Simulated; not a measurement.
Single-point calculation of Al₂Cu₆Cl

Al₂Cu₆Cl (slab, 9 atoms in the cell), computed with DFT PBE+D3(BJ), scalar-relativistic, plane waves, PAW, PAW set soft_1, no spin polarisation.

The structure derives from a Materials Project entry. Figures and captions count atoms from 1; the log counts them from 0 in places.

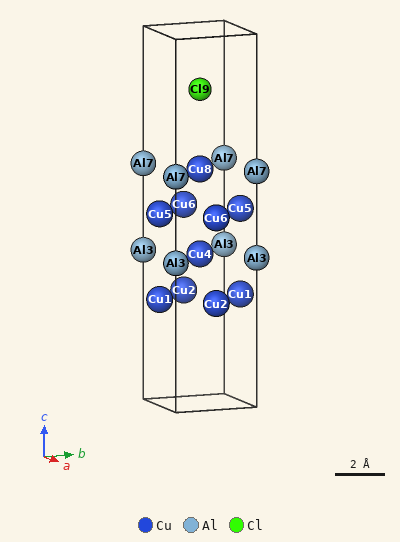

Figure 1. The structure as given in the input (ball-and-stick view of the cell of the calculation, with the vacuum cut short, seen slightly off an axis; atoms are numbered from 1 in the order of the input). An atom can appear more than once, as a periodic image.

Results in brief

| quantity | value |
| --- | --- |
| outcome | converged |
| electrons treated | 127 |
| free energy | −41907.3063 eV |
| work function, top face | 8.13 eV |
| work function, bottom face | 4.56 eV |
| Fermi energy | 1.232 eV |
| gap on the k-point mesh | none (metallic) |
| work function (upper face) | 8.13 eV |
| largest force (length of the vector) | 1.051 eV/Å |
| hardware | 1 thread of Intel Xeon (Granite Rapids), 176 GiB of memory available, shared host |
| wall time | 17 s |
| peak memory | 0.6 GiB |

The run has no spin polarisation, so a magnetic state may lie lower.

Input
```yaml
crystal:
  lattice:
    - [3.6239330639, 0.0, 0.0]
    - [0.0, 3.6239330639, 0.0]
    - [0.0, 0.0, 22.7658970309]
  atoms:
    - { symbol: Cu, position: [0.5, 0.0, 0.1757014009] }
    - { symbol: Cu, position: [0.0, 0.5, 0.1757014009] }
    - { symbol: Al, position: [0.0, 0.0, 0.2552926653] }
    - { symbol: Cu, position: [0.5, 0.5, 0.2552926653] }
    - { symbol: Cu, position: [0.5, 0.0, 0.3346731099] }
    - { symbol: Cu, position: [0.0, 0.5, 0.3346731099] }
    - { symbol: Al, position: [0.0, 0.0, 0.4157928422] }
    - { symbol: Cu, position: [0.5, 0.5, 0.4129184381] }
    - { symbol: Cl, position: [0.5, 0.5, 0.5607464979] }
basis:
  ecutwfc: 420
kpoints:
  mp_grid: { grid: [7, 7, 1] }
hamiltonian:
  xc: pbe
  pseudopotentials: { kind: paw, paw: { folder: soft_1 } }
  dispersion: d3bj
scf:
  occupations: { method: gaussian, width: 0.1 }
output:
  forces: true
  eigenvalues: true
efield:
  axis: 3
  dipole_correction: true
  ramp_width: 0.04
```

Command:
```bash
dft run input.yaml --threads 1 --pin off --max-ram 3072MiB --backend cpu --events-out ev --progress --plain --runs-dir out
```

What the program printed
```
Engine: dft, x86_64-unknown-linux-gnu
Pseudopotentials: kind: paw
Pseudopotential: Cu, paw, valence charge 19, recommended cutoff 420 eV (normal), [file]
Pseudopotential: Al, paw, valence charge 3, recommended cutoff 420 eV (normal), [file]
Pseudopotential: Cl, paw, valence charge 7, recommended cutoff 420 eV (normal), [file]
Functional definition: PBE
  parameter kappa = 0.804
  parameter beta = 0.06672455060314922
  exchange = pbe_x(kappa = kappa, mu = beta*pi^2/3)
  correlation = pbe_c(beta = beta)
Crystal: 9 atoms, lattice volume = 298.982 Å³
Basis set: ecut = 420 eV, 5805 PW (Γ), exchange–correlation on 50×50×320 points (8 copies of the dense FFT grid, shifted against one another)
Bands: 77, of which v1, the nominal top of the filled ones, is band 64 counted from 1 (63 counted from 0)
Symmetry: 8 space group operations
Space group: P4mm (ITA 99), of the structure as read, at distance tolerance 6.7e-5 Å
k-points: 10 of 49
Non-local potential: Cu, projectors of the file, l = 0: 3, l = 1: 2, l = 2: 3, l = 3: 1
Non-local potential: Al, projectors of the file, l = 0: 2, l = 1: 2, l = 2: 1
Non-local potential: Cl, projectors of the file, l = 0: 2, l = 1: 2, l = 2: 1
PAW form: soft (Blöchl's): semilocal exchange-correlation on the pseudo side does not see the compensation charge
PAW one-centre angular grid: Cu, 590 points (default); XC on 64 Gauss nodes
PAW one-centre angular grid: Al, 110 points (default); XC on 64 Gauss nodes
PAW one-centre angular grid: Cl, 110 points (default); XC on 64 Gauss nodes
Initial density: superposition of atomic densities (neutral atoms: chi_scale 0, normalization atom)
Initial wavefunctions: pseudopotential atomic-orbital guess
Functional: x = pbe(κ = 0.804, μ = 0.2195149727645171), c = pbe(β = 0.06672455060314922)
SCF iter   1: F=—  HF=-41917.251186 eV  |F-HF|=—  |Δ(HF+E_count)|=         —  Δρ=1.72e-1  dr2=8.03e1  ethr=3.10e-3  p=0.000 e·Å  D=1.93e-5 V/Å  ΔV_dip=-0.00 eV  dr2_dipole=1.69e1  V_vac-E_F(+/−)=4.90/4.90 eV  ⟨swp⟩=11.6  Hψ=4141  notcnv=0  defer=16
efield: sawtooth ramp at fractional position 0.8482 (placed from the atoms, in the widest stretch of the axis that holds none; the zero of the levels goes with the place), width 0.0400; the density the first Hamiltonian is built on has a dipole p = 0.000 e·Å; the dipole correction subtracts the counter field D = 1.93e-5 V/Å, which shifts the + side's vacuum level by -0.00 eV against the − side's; the planar-averaged density in the ramp window peaks in size at 4.1e-5 e/Å³
preconditioner: auto → LDOS  [metal: Δε(μ)=0.033 eV  Ē_g=7.120 eV  σ=0.100 eV  W_gap=0.19  n_scr=60 (ndim 8)  ℏωp=19.1 eV  f_vac=0.520  D(μ)=6.85/eV (n_scr^D=42)  β→1.0]
SCF iter   2: F=—  HF=-41937.163207 eV  |F-HF|=—  |Δ(HF+E_count)|=    1.99e1  Δρ=2.29e-1  dr2=5.01e2  ethr=3.10e-3  p=-0.643 e·Å  D=-3.89e-1 V/Å  ΔV_dip=8.86 eV  dr2_dipole=2.57e2  V_vac-E_F(+/−)=10.07/1.20 eV  ⟨swp⟩=4.7  Hψ=2291  notcnv=0  defer=57  recentre
SCF iter   3: F=—  HF=-41909.135815 eV  |F-HF|=—  |Δ(HF+E_count)|=    2.80e1  Δρ=2.73e-2  dr2=1.36e1  ethr=3.10e-3  p=-0.040 e·Å  D=-2.40e-2 V/Å  ΔV_dip=0.55 eV  dr2_dipole=8.22e0  V_vac-E_F(+/−)=6.16/5.61 eV  ⟨swp⟩=4.0  Hψ=2059  notcnv=0  defer=74
SCF iter   4: F=—  HF=-41908.134507 eV  |F-HF|=—  |Δ(HF+E_count)|=    1.00e0  Δρ=3.94e-2  dr2=1.25e1  ethr=3.10e-3  p=-0.169 e·Å  D=-1.03e-1 V/Å  ΔV_dip=2.33 eV  dr2_dipole=5.69e0  V_vac-E_F(+/−)=7.12/4.78 eV  ⟨swp⟩=2.3  Hψ=1208  notcnv=0  defer=74
SCF iter   5: F=—  HF=-41907.342976 eV  |F-HF|=—  |Δ(HF+E_count)|=   7.92e-1  Δρ=1.22e-2  dr2=2.41e0  ethr=3.10e-3  p=-0.214 e·Å  D=-1.30e-1 V/Å  ΔV_dip=2.96 eV  dr2_dipole=1.39e0  V_vac-E_F(+/−)=7.81/4.86 eV  ⟨swp⟩=2.0  Hψ=1204  notcnv=0  defer=74
SCF iter   6: F=—  HF=-41907.318255 eV  |F-HF|=—  |Δ(HF+E_count)|=   2.47e-2  Δρ=1.05e-2  dr2=1.83e0  ethr=1.90e-3  p=-0.249 e·Å  D=-1.50e-1 V/Å  ΔV_dip=3.43 eV  dr2_dipole=8.16e-1  V_vac-E_F(+/−)=8.03/4.61 eV  ⟨swp⟩=1.0  Hψ=858  notcnv=0  defer=74
SCF iter   7: F=—  HF=-41907.316578 eV  |F-HF|=—  |Δ(HF+E_count)|=   1.68e-3  Δρ=4.05e-3  dr2=5.48e-1  ethr=1.44e-3  p=-0.249 e·Å  D=-1.51e-1 V/Å  ΔV_dip=3.43 eV  dr2_dipole=3.04e-1  V_vac-E_F(+/−)=8.02/4.59 eV  ⟨swp⟩=2.0  Hψ=786  notcnv=0  defer=74
SCF iter   8: F=—  HF=-41907.317898 eV  |F-HF|=—  |Δ(HF+E_count)|=   1.32e-3  Δρ=4.87e-3  dr2=6.88e-1  ethr=4.31e-4  p=-0.257 e·Å  D=-1.56e-1 V/Å  ΔV_dip=3.55 eV  dr2_dipole=3.41e-1  V_vac-E_F(+/−)=8.05/4.51 eV  ⟨swp⟩=1.4  Hψ=864  notcnv=0  defer=74
SCF iter   9: F=—  HF=-41907.313647 eV  |F-HF|=—  |Δ(HF+E_count)|=   4.25e-3  Δρ=4.21e-3  dr2=4.46e-1  ethr=4.31e-4  p=-0.259 e·Å  D=-1.57e-1 V/Å  ΔV_dip=3.57 eV  dr2_dipole=2.31e-1  V_vac-E_F(+/−)=8.09/4.52 eV  ⟨swp⟩=1.4  Hψ=704  notcnv=0  defer=74
SCF iter  10: F=—  HF=-41907.307010 eV  |F-HF|=—  |Δ(HF+E_count)|=   6.64e-3  Δρ=7.31e-4  dr2=7.50e-3  ethr=3.51e-4  p=-0.262 e·Å  D=-1.58e-1 V/Å  ΔV_dip=3.60 eV  dr2_dipole=2.62e-3  V_vac-E_F(+/−)=8.13/4.53 eV  ⟨swp⟩=1.5  Hψ=793  notcnv=0  defer=74
SCF iter  11: F=—  HF=-41907.306633 eV  |F-HF|=—  |Δ(HF+E_count)|=   3.77e-4  Δρ=5.40e-4  dr2=3.43e-3  ethr=5.90e-6  p=-0.259 e·Å  D=-1.57e-1 V/Å  ΔV_dip=3.58 eV  dr2_dipole=1.92e-3  V_vac-E_F(+/−)=8.12/4.55 eV  ⟨swp⟩=2.2  Hψ=1094  notcnv=0  defer=74
SCF iter  12: F=—  HF=-41907.306596 eV  |F-HF|=—  |Δ(HF+E_count)|=   3.72e-5  Δρ=3.64e-4  dr2=2.87e-3  ethr=2.70e-6  p=-0.259 e·Å  D=-1.57e-1 V/Å  ΔV_dip=3.57 eV  dr2_dipole=1.62e-3  V_vac-E_F(+/−)=8.13/4.55 eV  ⟨swp⟩=1.2  Hψ=698  notcnv=0  defer=74
SCF iter  13: F=—  HF=-41907.306579 eV  |F-HF|=—  |Δ(HF+E_count)|=   1.71e-5  Δρ=1.08e-4  dr2=2.41e-4  ethr=2.26e-6  p=-0.259 e·Å  D=-1.57e-1 V/Å  ΔV_dip=3.57 eV  dr2_dipole=1.30e-4  V_vac-E_F(+/−)=8.13/4.56 eV  ⟨swp⟩=1.2  Hψ=735  notcnv=0  defer=74
SCF iter  14: F=—  HF=-41907.306578 eV  |F-HF|=—  |Δ(HF+E_count)|=   1.06e-6  Δρ=2.86e-5  dr2=3.89e-6  ethr=1.90e-7  p=-0.259 e·Å  D=-1.57e-1 V/Å  ΔV_dip=3.57 eV  dr2_dipole=1.03e-6  V_vac-E_F(+/−)=8.13/4.56 eV  ⟨swp⟩=1.9  Hψ=994  notcnv=0  defer=74
SCF iter  15: F=—  HF=-41907.306286 eV  |F-HF|=—  |Δ(HF+E_count)|=   2.92e-4  Δρ=3.86e-5  dr2=3.75e-6  ethr=3.06e-9  p=-0.259 e·Å  D=-1.57e-1 V/Å  ΔV_dip=3.57 eV  dr2_dipole=4.07e-7  V_vac-E_F(+/−)=8.13/4.56 eV  ⟨swp⟩=2.2  Hψ=1245  notcnv=0  defer=74
SCF iter  16: F=—  HF=-41907.306286 eV  |F-HF|=—  |Δ(HF+E_count)|=   3.41e-9  Δρ=2.07e-5  dr2=1.01e-6  ethr=2.96e-9  p=-0.259 e·Å  D=-1.57e-1 V/Å  ΔV_dip=3.57 eV  dr2_dipole=2.60e-8  V_vac-E_F(+/−)=8.13/4.56 eV  ⟨swp⟩=2.0  Hψ=906  notcnv=0  defer=74
SCF iter  17: F=-41907.306286 eV  HF=-41907.306286 eV  |F-HF|=8.05e-8  |Δ(HF+E_count)|=   5.18e-8  Δρ=4.37e-6  dr2=9.43e-8  ethr=7.87e-11  p=-0.259 e·Å  D=-1.57e-1 V/Å  ΔV_dip=3.57 eV  dr2_dipole=9.33e-9  V_vac-E_F(+/−)=8.13/4.56 eV  ⟨swp⟩=16.7  Hψ=5148  notcnv=0
SCF 1 converged in 17 iterations: F = -41907.306286 eV  dr2 = 9.43e-8
  greatest PAW one-centre occupation: 1.000 electrons in one spin orbital (limit 2), on the Cu atom at site 1 (counted from 0), in its partial waves of l = 0
```

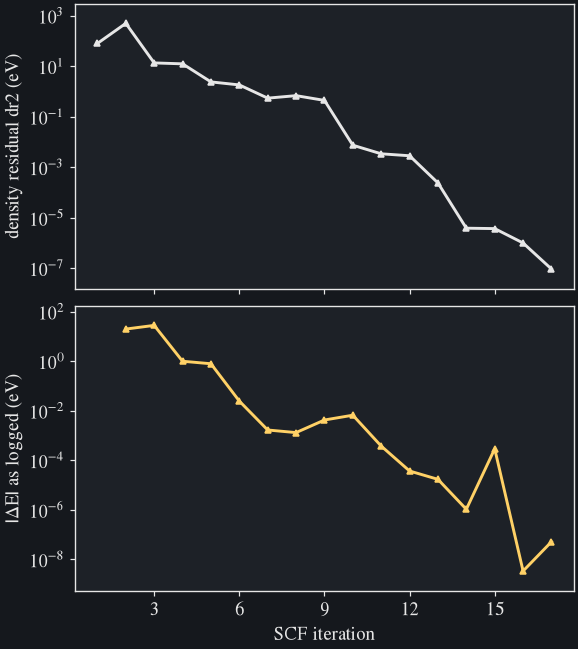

Figure 2. Convergence of the self-consistent field: density residual dr2 and size of the energy change against the SCF iteration. The residual comes down, with one marked jump up, by a factor of about 6, at step 2.

```
SCF converged after 17 iterations
Free energy (F): -41907.306286 eV
Harris-Foulkes:  -41907.306286 eV  (|F-HF|=8.05e-8)
Internal energy: -41907.272143 eV  (E = F + TS)
E sigma→0 (E₀):  -41907.289214 eV
Entropy (-TS):   -0.034143 eV (-3.794 meV/atom)
Fermi energy:    1.232110 eV
Dipole field:    D = -0.156884 V/Å  (p = -0.259216 e·Å, saw-weighted, corrected)
Work function:   Φ+ = 8.1305 eV   Φ− = 4.5588 eV
Levels:          The Fermi level and band energies are counted from a zero that moves with the ramp; work functions are not
--- Per-component energies (eV) ---
  E_band       = -3990.475006
  E_kinetic    = 1765.542271
  E_local      = -205396.359840  (includes V_loc(G=0)·N_el)
  E_nonlocal   = 5389.373013
  E_hartree    = 99723.105137
  E_xc         = -593.243650
  E_vxc        = -704.341261  (∫ρ·V_xc dr)
  E_paw        = -12488.280251  (= ΣΔE_a)
  E_vpaw       = -4459.754083  (= ΣTr[D̂ρ^β])
  E_aug_tail   = 0.005955  (compensation charges beyond the density's cutoff)
  E_efield     = 0.020333  (sawtooth field / dipole correction)
  E_vefield    = -31.159891  (∫n·V_field dr)
  E_ewald      = 69695.809542
  E_disp       = -3.244653  (pairwise vdW)
  E_smearing   = -0.034143  (= −TS)
  E_closure    = 0.000000  (closes the sum)
  Σ components = -41907.306286   (vs F -41907.306286, Δ=0.00e0)
--- Forces (eV/Å), atoms counted from 1 ---
  atom   1  Cu     0.00000000     0.00000000     0.18439192
  atom   2  Cu    -0.00000000     0.00000000     0.18439192
  atom   3  Al     0.00000000     0.00000000    -0.34662813
  atom   4  Cu     0.00000000     0.00000000    -0.05633501
  atom   5  Cu     0.00000000     0.00000000     0.07077370
  atom   6  Cu     0.00000000     0.00000000     0.07077370
  atom   7  Al    -0.00000000     0.00000000     0.38253239
  atom   8  Cu     0.00000000     0.00000000     0.56083618
  atom   9  Cl    -0.00000000     0.00000000    -1.05066567
  max |Σ_I F_I| component: 7.10e-5 eV/Å
--- Band table (eV; the first three rows and the last of 10) ---
  k-point 0: bands = ["-111.8632", "-111.8540", "-111.7887", "-111.5809", "-111.1772", "-111.1682", "-69.2831", "-69.2831", "-69.2652", "-69.2531", "-69.2008", "-69.2008", "-69.1377", "-69.1377", "-69.0756", "-69.0100", "-69.0100", "-68.8338", "-68.5894", "-68.5894", "-68.5647", "-68.5559", "-68.4999", "-68.4999", "-11.6160", "-8.8591", "-7.1877", "-4.7916", "-3.9158", "-3.5150", "-3.2118", "-3.1665", "-3.1586", "-3.1586", "-2.7681", "-2.5034", "-2.4894", "-2.4859", "-2.4859", "-1.9058", "-1.8673", "-1.8673", "-1.7724", "-1.6254", "-1.6254", "-1.6043", "-1.3590", "-1.2039", "-1.1455", "-1.1435", "-1.0468", "-1.0468", "-0.7543", "-0.7262", "-0.7057", "-0.7057", "-0.5004", "-0.4585", "-0.0803", "0.6765", "1.2349", "1.2349", "1.7163", "1.9706", "1.9706", "4.0801", "4.0801", "5.6172", "5.9669", "6.4495", "6.7844", "6.8339", "6.8339", "7.1674", "7.3896", "8.1807", "8.8553"]
  k-point 1: bands = ["-111.8627", "-111.8544", "-111.7887", "-111.5809", "-111.1768", "-111.1687", "-69.2823", "-69.2822", "-69.2650", "-69.2541", "-69.2009", "-69.1999", "-69.1395", "-69.1385", "-69.0752", "-69.0102", "-69.0100", "-68.8338", "-68.5882", "-68.5881", "-68.5643", "-68.5563", "-68.5013", "-68.5012", "-11.5825", "-8.6250", "-6.9705", "-4.6047", "-3.8437", "-3.4457", "-3.2674", "-3.1543", "-3.1357", "-3.1231", "-2.7627", "-2.5756", "-2.5301", "-2.4412", "-2.3924", "-2.0105", "-1.9575", "-1.8937", "-1.7381", "-1.7187", "-1.5662", "-1.4963", "-1.3612", "-1.2583", "-1.2012", "-1.1766", "-1.1428", "-1.0705", "-0.8930", "-0.8844", "-0.7924", "-0.7066", "-0.5563", "-0.2696", "-0.1998", "0.6785", "0.9340", "0.9562", "1.2647", "2.0738", "2.4054", "2.5338", "4.3930", "4.9732", "5.8379", "6.2910", "7.0282", "7.1354", "7.5057", "7.8894", "8.0643", "8.4671", "9.0364"]
  k-point 2: bands = ["-111.8614", "-111.8557", "-111.7888", "-111.5809", "-111.1755", "-111.1699", "-69.2806", "-69.2802", "-69.2641", "-69.2564", "-69.2012", "-69.1978", "-69.1436", "-69.1402", "-69.0742", "-69.0105", "-69.0100", "-68.8336", "-68.5853", "-68.5850", "-68.5630", "-68.5575", "-68.5045", "-68.5043", "-11.5054", "-7.9377", "-6.3421", "-4.1785", "-4.0742", "-3.4722", "-3.3876", "-3.0690", "-3.0157", "-2.9561", "-2.8058", "-2.6050", "-2.5258", "-2.4281", "-2.2820", "-2.0501", "-2.0465", "-1.9866", "-1.8351", "-1.6508", "-1.5689", "-1.5239", "-1.4634", "-1.3655", "-1.3267", "-1.2312", "-1.2138", "-1.1883", "-1.1111", "-1.0643", "-0.8934", "-0.8109", "-0.7230", "-0.6060", "-0.4798", "0.1300", "0.2865", "0.7633", "1.3296", "1.3900", "2.6864", "3.0368", "3.4762", "5.2451", "5.4680", "6.4688", "6.7271", "7.4752", "7.9567", "8.0428", "8.2841", "8.8552", "9.1286"]
  k-point 9: bands = ["-111.8587", "-111.8583", "-111.7889", "-111.5809", "-111.1730", "-111.1725", "-69.3069", "-69.2626", "-69.2621", "-69.2507", "-69.1964", "-69.1960", "-69.1768", "-69.1155", "-69.0731", "-69.0108", "-69.0108", "-68.8331", "-68.6104", "-68.5604", "-68.5600", "-68.5544", "-68.5352", "-68.4801", "-11.2807", "-5.3729", "-4.7547", "-4.1719", "-4.1238", "-3.7101", "-3.2266", "-3.2258", "-2.8536", "-2.5957", "-2.5105", "-2.4974", "-2.2018", "-2.1640", "-2.1060", "-2.0429", "-1.9517", "-1.9397", "-1.8197", "-1.7450", "-1.6957", "-1.6471", "-1.5663", "-1.5243", "-1.4812", "-1.2705", "-1.2565", "-1.1700", "-1.0659", "-0.8780", "-0.8706", "-0.8563", "-0.6578", "-0.6047", "-0.1523", "0.0537", "0.1804", "0.2501", "0.2869", "0.5069", "0.5663", "0.8522", "2.3315", "3.0990", "3.7320", "4.1287", "5.0175", "5.5997", "5.8054", "6.6092", "7.7564", "7.9837", "8.4428"]
```

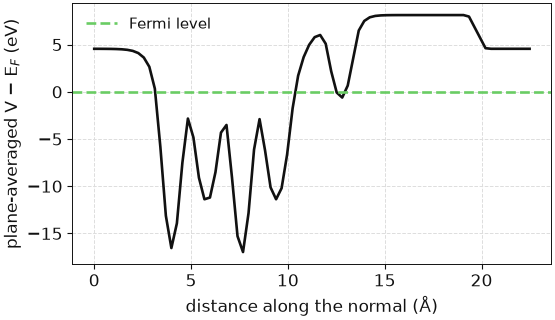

Figure 3. Plane average of the electrostatic potential energy of an electron across the cell, from the Fermi level. The vacuum level lies 8.13 eV above the Fermi level on the upper side and 4.56 eV on the lower.

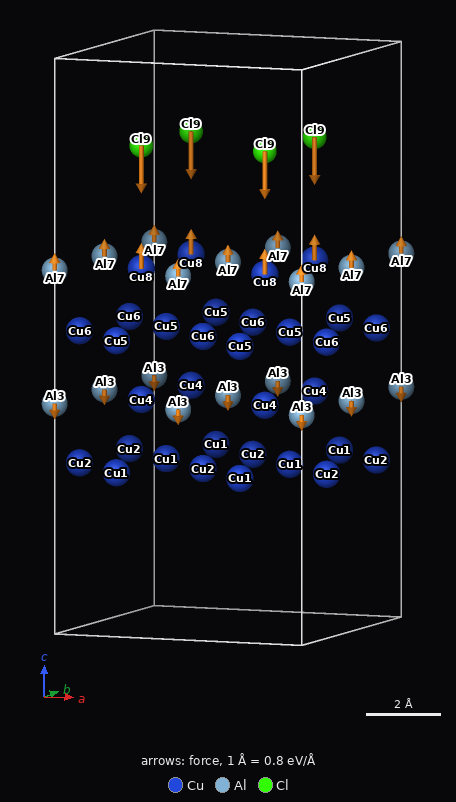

Figure 4. Forces on the atoms as orange arrows (ball-and-stick view of the 2 × 2 repeat of the cell, with the vacuum cut short, seen slightly off an axis; atoms are numbered from 1 in the order of the input); the smallest are left out. The largest act on Cl9 (1.05 eV/Å); Cu8 (0.56 eV/Å); Al7 (0.38 eV/Å); Al3 (0.35 eV/Å). The geometry is not a stationary point of this energy.
